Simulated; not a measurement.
# Lattice vibrations of NaCl along high-symmetry lines

NaCl (space group Fm3̄m, No. 225), with a = 5.608 Å. Frequencies computed with PBEsol in Quantum ESPRESSO and phonopy from the forces in 3 × 3 × 3 supercells with displaced atoms (a plane-wave cutoff of 612 eV and 6 × 6 × 6 k-points for the unit cell), at the computed lattice constants. The density of states is smoothed a little.

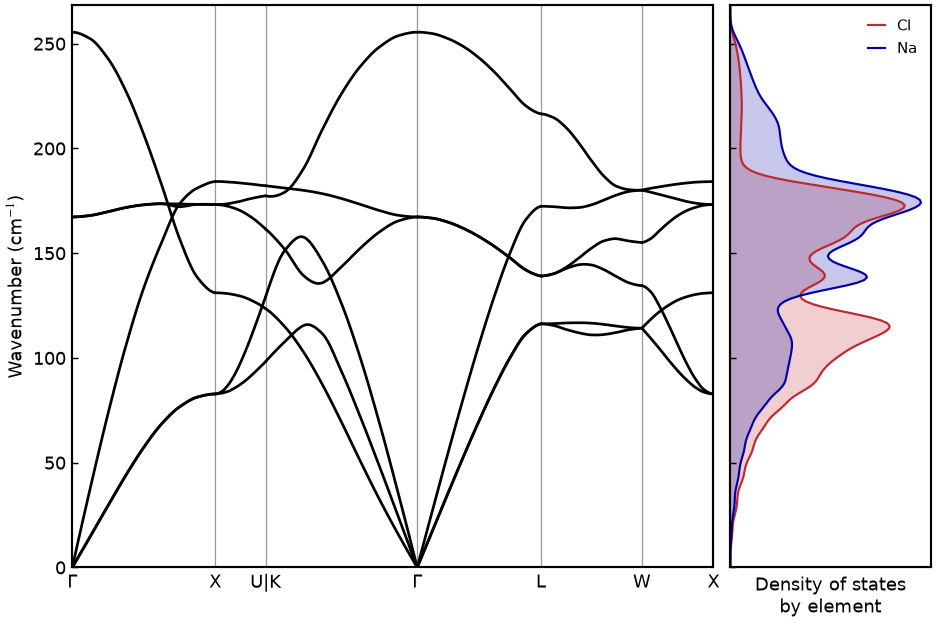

The primitive cell holds two atoms, which makes six branches: three acoustic ones and three optical ones. The highest frequency on these lines is 256 cm⁻¹, at Γ. The density of states peaks near 173 cm⁻¹; half of all modes lie below 147 cm⁻¹. The slopes of the acoustic branches next to Γ give speeds of sound towards X of 2.0 km/s for the two transverse waves and 5.1 km/s for the longitudinal one. At 300 K the thermal energy kT corresponds to 209 cm⁻¹; the harmonic heat capacity then reaches 96 % of the classical 3R per mole of atoms. The zero-point energy comes to 26.5 meV per atom. The LO–TO splitting is included. It puts the highest mode at Γ, approached from X, at 256 cm⁻¹; without it all modes there would lie at 167 cm⁻¹ or below.

Wall times in the study that this comes from, which may hold more runs than are used here (PBEsol, NaCl, cutoff 45 Ry), on shared hosts:

| program | run | atoms | k-mesh | supercell | hardware | wall time |
| --- | --- | --- | --- | --- | --- | --- |
| Quantum ESPRESSO's pw.x | SCF | 2 | 6×6×6 | – | 8 MPI ranks of Arm Neoverse N1 | 3.4 s |
| Quantum ESPRESSO's pw.x | cell relaxation | 2 | 8×8×8 | – | 8 MPI ranks of Arm Neoverse N1 | 22 s |
| Quantum ESPRESSO's pw.x | SCF | 2 | 8×8×8 | – | 8 MPI ranks of Arm Neoverse N1 | 5.7 s |
| Quantum ESPRESSO's ph.x | phonons by linear response | 2 | 8×8×8 | – | 8 MPI ranks of Arm Neoverse N1 | 88 s |
| Quantum ESPRESSO's pw.x | SCF | 54 in the unit cell | 2×2×2 | 3×3×3 | 4 MPI ranks of Arm Neoverse N1 | 45 min |

Each time is that of one step. Some steps read the files of earlier runs, which need not all be listed here.

[This study's Quantum ESPRESSO runs used version 7.5.]
